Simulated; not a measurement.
# Optical response of Ga₂CdSe₄

Ga₂CdSe₄ (space group I4̄, No. 82), with a = 5.743 Å and c = 10.730 Å. The response was computed with PBEsol, for independent particles, on a mesh of 8 × 8 × 8 k-points with the bands interpolated in between, with Gaussian lines of 0.17 eV full width.

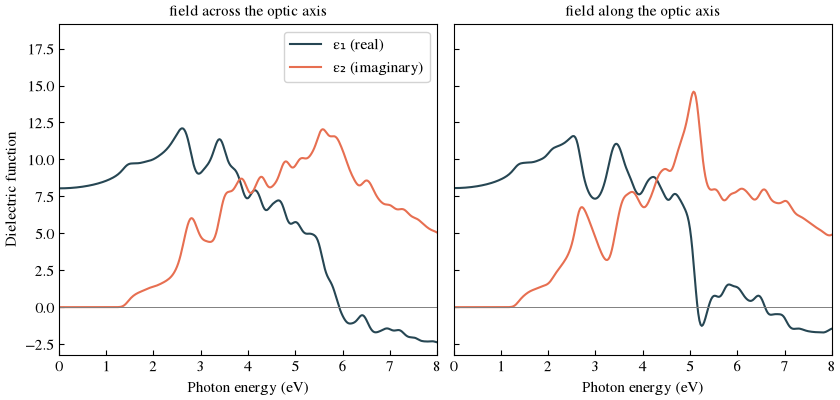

With the ions held still, the dielectric constant at zero frequency is 8.04 with the field across the optic axis; its root, 2.84, is the refractive index between the lattice vibrations and the gap. ε₂ is largest at 5.6 eV, where it reaches 12.0, with further clear peaks at 2.8 and 3.9 eV. ε₁ turns negative at 5.9 eV. With the field along the optic axis, ε₁ starts from 8.06 (an index of 2.84). ε₂ is largest at 5.1 eV, where it reaches 14.6, with further clear peaks at 2.7 and 3.8 eV. ε₁ first turns negative at 5.2 eV. The smallest vertical gap is 1.34 eV; what little ε₂ shows below it comes from the line width.

Excitons are missing, so measured absorption is stronger near its onset. Local fields are left out too. PBEsol as a rule gives too small a gap, so direct absorption probably starts at a higher energy in the real crystal.

Measured cost: 2.7 min on 4 threads of Intel Xeon Platinum 8488C (Sapphire Rapids), shared host (SCF, optical response and bands, PBEsol, CdGa2Se4, 7 atoms, k-mesh 6×6×6, cutoff 420 eV, dense mesh 8×8×8).
